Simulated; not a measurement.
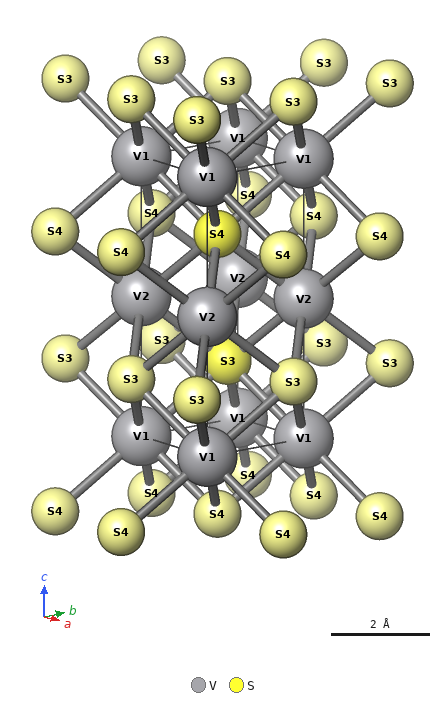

Fig. 1: The structure (ball-and-stick view of the cell of the calculation, seen slightly off an axis; neighbours outside the cell are drawn fainter; atoms are numbered from 1 in the order of the input). An atom can appear more than once, as a periodic image. Near neighbours in the periodic cell (some may lie outside the picture): V has 6 S at 2.41 Å; S has 6 V at 2.41 Å.

Run report: VS, single-point calculation

The run: single-point calculation of VS (P6₃/mmc, 4 atoms in the cell). Method and program: DFT PBE, scalar-relativistic, plane waves, PAW, spin-polarised.

The structure derives from an entry of the Crystallography Open Database. It belongs to a series of runs on one base structure; here: states of the whole zone by energy, transport at constant relaxation time. Figures and captions count atoms from 1; the log counts them from 0 in places.

### Input
```yaml
crystal:
  lattice:
    - [3.3399977888, -1.0e-10, 0.0]
    - [-1.6699988943, 2.8925229337, 0.0]
    - [0.0, 0.0, 5.7849998064]
  atoms:
    - { symbol: V, position: [0.0, 0.0, 0.0], spin: 0.05 }
    - { symbol: V, position: [0.0, 0.0, 0.5], spin: 0.05 }
    - { symbol: S, position: [0.3333333333, 0.6666666667, 0.25] }
    - { symbol: S, position: [0.6666666667, 0.3333333333, 0.75] }
basis:
  ecutwfc: 420
  ecutrho_ratio: 4
kpoints:
  mp_grid: { grid: [12, 12, 6] }
hamiltonian:
  xc: pbe
scf:
  occupations: { method: gaussian, width: 0.05 }
  lower_state_search: "off"
output:
  forces: true
  stress: true
  eigenvalues: true
  populations: true
  states_by_energy: { minimum_broadening: 0.05 }
magnetization:
  spin_polarized: true
checkpoint:
  read: start.run
  write: ck
  compress: false
  write_wavefunctions: false
  write_every: 100000
```

Hardware: 4 threads of Intel Xeon @ 2.50GHz (Skylake/Cascade Lake), 16 GiB of memory available, shared host.

Command:
```bash
dft run input.yaml --threads 4 --pin off --max-ram 9216MiB --backend cpu --events-out ev --progress --plain --runs-dir out
```

### Log
```
Engine: dft, x86_64-unknown-linux-gnu
Pseudopotentials: kind: paw
Pseudopotential: V, paw, valence charge 13, recommended cutoff 420 eV (normal), V.paw
Pseudopotential: S, paw, valence charge 6, recommended cutoff 420 eV (normal), S.paw
Functional definition: PBE
  parameter kappa = 0.804
  parameter beta = 0.06672455060314922
  exchange = pbe_x(kappa = kappa, mu = beta*pi^2/3)
  correlation = pbe_c(beta = beta)
Crystal: 4 atoms, lattice volume = 55.889 Å³
Basis set: ecut = 420 eV, 1135 PW (Γ), exchange–correlation on 48×48×80 points (8 copies of the dense FFT grid, shifted against one another)
Bands: 24, of which v1, the nominal top of the filled ones, is band 19 counted from 1 (18 counted from 0)
Symmetry: 24 space group operations
Space group: P63/mmc (ITA 194), of the structure as read, at distance tolerance 3.8e-5 Å
Magnetic group: BNS 194.263 (UNI 1493), of the structure as read, at distance tolerance 3.8e-5 Å
k-points: 76 of 864
Non-local potential: V, projectors of the file, l = 0: 3, l = 1: 2, l = 2: 3, l = 3: 1
Non-local potential: S, projectors of the file, l = 0: 2, l = 1: 2, l = 2: 2
PAW form: soft (Blöchl's): semilocal exchange-correlation on the pseudo side does not see the compensation charge
PAW one-centre angular grid: V, 590 points (default); XC on 64 Gauss nodes
PAW one-centre angular grid: S, 110 points (default); XC on 64 Gauss nodes
Initial density: read from a saved state, or passed on in memory by an earlier SCF of this step, an earlier step, the calling program or the single point that the run made first
Starting moments: Σ|m| = 0.1 μB on 2 of 4 sites; this step starts from the density that it was given
Initial wavefunctions: pseudopotential atomic-orbital guess
Functional: x = pbe(κ = 0.804, μ = 0.2195149727645171), c = pbe(β = 0.06672455060314922)
iter 1 solved again at ethr=8.12e-8 eV; its pass at ethr=3.10e-3 eV (dr2=3.08e-5 eV) is discarded
SCF iter   1: F=—  HF=-7632.262328 eV  |F-HF|=—  |Δ(HF+E_count)|=         —  Δρ=1.33e-7 (↑1.15e-7 ↓1.33e-7)  dr2=1.65e-11  dr2_m=2.87e-13  M=-0.000 μB ∫|m|=0.000 μB  β_m=0.30  ethr=8.12e-8  ⟨swp⟩=3.0  Hψ=24548  notcnv=0
eigensolver tolerance schedule: the retry pair's looser diagonalisation over-reported the residual by 1867975.41 of it (diagonalisation noise at an unbounded share of the residual, at the tolerance the schedule requests for it); recorded, not acted on — ethr = c·dr2/N_el stays at c = 1.0e-1
preconditioner: auto → Kerker (q_TF=auto, 2.558 Å⁻¹)  [metal: Δε(μ)=0.001 eV  Ē_g=6.895 eV  σ=0.050 eV  W_gap=0.01  n_scr=22 (ndim 8)  ℏωp=23.3 eV  f_vac=0.000  D(μ)=4.61/eV (n_scr^D=42)]
spin=Collinear: Kerker preconditioning applied to the charge; magnetization (m = ρ↑ − ρ↓) channel mixes plain (no charge-response kernel on spin).
SCF iter   2: F=-7632.262328 eV  HF=-7632.262328 eV  |F-HF|=0.00e0  |Δ(HF+E_count)|=   3.26e-8  Δρ=8.03e-8 (↑8.03e-8 ↓5.75e-8)  dr2=5.42e-12  dr2_m=2.58e-13  M=-0.000 μB ∫|m|=0.000 μB  ethr=1.00e-12  ⟨swp⟩=5.5  Hψ=12461  notcnv=0
WARN: the starting moments were not kept: the SCF closed with an absolute magnetisation of 6.2e-6 μB, where they sum to 0.1 μB in size (2 sites). That is at most 0.1 of that sum. Measured as dr2_m measures the in/out step, that magnetisation stands 1.2e-11 eV from none, at or under the dr2_threshold of 1.0e-7 eV: it is no larger than a step whose dr2_m would equal this threshold. The system may hold no moment; this SCF shows only that its start led to no more than that. This SCF took its magnetisation from a saved state (the deck's checkpoint.read, a session's seed or a resume), or from the single point or search that the run made first, and not from the starting moments. Where the run's atoms have moved since that state, how it is taken is a key of its own (checkpoint.density_extrapolation: follow_atoms, where typed, takes the whole of its magnetisation to them with its atoms, but for some exceptions; the density_extrapolation keyword of a session's seed is the same key). To be rid of a resumed run's state, run its deck in a fresh run directory. To be rid of the state of a single point that the run made first, give starting moments in the input or, where a deck that gives them still makes one, type scf.lower_state_search: off. To try another start, run it without that state.
SCF 1 converged in 2 iterations: F = -7632.262328 eV  dr2 = 5.42e-12
  greatest PAW one-centre occupation: 0.999 electrons in one spin orbital (limit 2), on the V atom at site 1 (counted from 0), in its partial waves of l = 0
NSCF: frozen V_eff on 8 k-points
SCF converged after 2 iterations
Magnetization: -0.0000 μB (19.0000 up, 19.0000 down)
Absolute magnetization: 0.0000 μB (∫|ρ↑−ρ↓|, with the PAW one-centre terms)
Spin contamination: 0.0000 ħ² per cell (⟨S²⟩ above its minimum at these occupations)
Per-site moments (μB) at R_I (Å): [(-2.519390195435782e-6, 0.9943019084350734), (-2.5193901953644136e-6, 0.9943019084350732), (9.016639675405686e-8, 0.9943019084350734), (9.016639672675418e-8, 0.9943019084350732)]
Free energy (F): -7632.262328 eV
Harris-Foulkes:  -7632.262328 eV  (|F-HF|=0.00e0)
Internal energy: -7632.256569 eV  (E = F + TS)
E sigma→0 (E₀):  -7632.259448 eV
Entropy (-TS):   -0.005759 eV (-1.440 meV/atom)
Fermi energy:    14.472365 eV
--- Per-component energies (eV) ---
  E_band       = -300.163203
  E_kinetic    = 894.085045
  E_local      = -2382.977282  (includes V_loc(G=0)·N_el)
  E_nonlocal   = -32.631157
  E_hartree    = 1069.895658
  E_xc         = -457.444741
  E_vxc        = -509.075832  (∫ρ·V_xc dr)
  E_paw        = -3428.631550  (= ΣΔE_a)
  E_vpaw       = -409.355723  (= ΣTr[D̂ρ^β])
  E_aug_tail   = 0.000533  (compensation charges beyond the density's cutoff)
  E_ewald      = -3294.553075
  E_smearing   = -0.005759  (= −TS)
  E_closure    = 0.000000  (closes the sum)
  Σ components = -7632.262328   (vs F -7632.262328, Δ=0.00e0)
--- Forces (eV/Å), atoms counted from 1 ---
  atom   1  V      0.00000000    -0.00000000     0.00000000
  atom   2  V     -0.00000000     0.00000000     0.00000000
  atom   3  S      0.00000000    -0.00000000    -0.00000000
  atom   4  S     -0.00000000     0.00000000     0.00000000
  max |Σ_I F_I| component: 4.63e-18 eV/Å
--- Stress (GPa, compression-positive) ---
       -8.974467       0.000000      -0.000000
        0.000000      -8.974467      -0.000000
       -0.000000      -0.000000       6.613461
  P = ⅓ Tr σ = -3.7785 GPa (-37.785 kbar)
--- Band table (eV; the first three rows and the last of 152) ---
  k-point 0 ↑: bands = ["-50.1479", "-50.1217", "-24.1778", "-23.9955", "-23.9955", "-23.9677", "-23.9677", "-23.9132", "-1.7506", "0.0304", "6.2328", "9.6348", "9.6348", "11.8916", "11.9396", "12.4484", "12.4484", "13.3900", "13.3900", "13.4302", "13.4302", "15.1580", "15.1580", "16.3995"]
  k-point 1 ↑: bands = ["-50.1462", "-50.1235", "-24.1604", "-23.9937", "-23.9937", "-23.9696", "-23.9696", "-23.9312", "-1.6596", "-0.1361", "6.5409", "9.7333", "9.7333", "10.9325", "11.8965", "11.8965", "12.6746", "13.4686", "13.4686", "13.9828", "13.9828", "15.1161", "15.1161", "15.9341"]
  k-point 2 ↑: bands = ["-50.1414", "-50.1283", "-24.1126", "-23.9886", "-23.9886", "-23.9802", "-23.9747", "-23.9747", "-1.3975", "-0.5376", "7.3591", "9.7358", "10.0255", "10.0255", "11.1414", "11.1414", "13.3831", "13.6920", "13.6920", "14.2943", "14.2943", "15.0664", "15.4928", "15.4928"]
  k-point 75 ↓: bands = ["-50.1256", "-50.1256", "-24.0479", "-24.0479", "-24.0450", "-24.0450", "-24.0264", "-24.0264", "0.3673", "0.3673", "7.6084", "7.6084", "8.3214", "8.3214", "9.2816", "9.2816", "13.7236", "13.7236", "14.7541", "14.7541", "15.5148", "15.5148", "15.5189", "15.5189"]
--- Löwdin populations: 4 sites ---
  site symbol       q [e]    m [muB]
     0      V     12.5573    -0.0000
     1      V     12.5573    -0.0000
     2      S      6.2294     0.0000
     3      S      6.2294     0.0000
  spilling = 0.011228 (of n_electrons = 38.000000)
```

### Summary

| quantity | value |
| --- | --- |
| outcome | converged |
| space group (tolerance 0.01 Å) | P6₃/mmc (194) |
| electrons treated | 38 |
| free energy | −7632.2623 eV |
| Fermi energy | 14.472 eV |
| gap on the k-point mesh | none (metallic) |
| net moment of the cell | 0.00 μB |
| integrated absolute moment | 0.00 μB |
| pressure | −3.78 GPa |
| largest force (length of the vector) | under 0.001 eV/Å |
| wall time | 3 min (CPU time 12 min) |
| peak memory | 1.2 GiB |

The program warns: some starting moments were not kept; the state was not tested for a lower one.
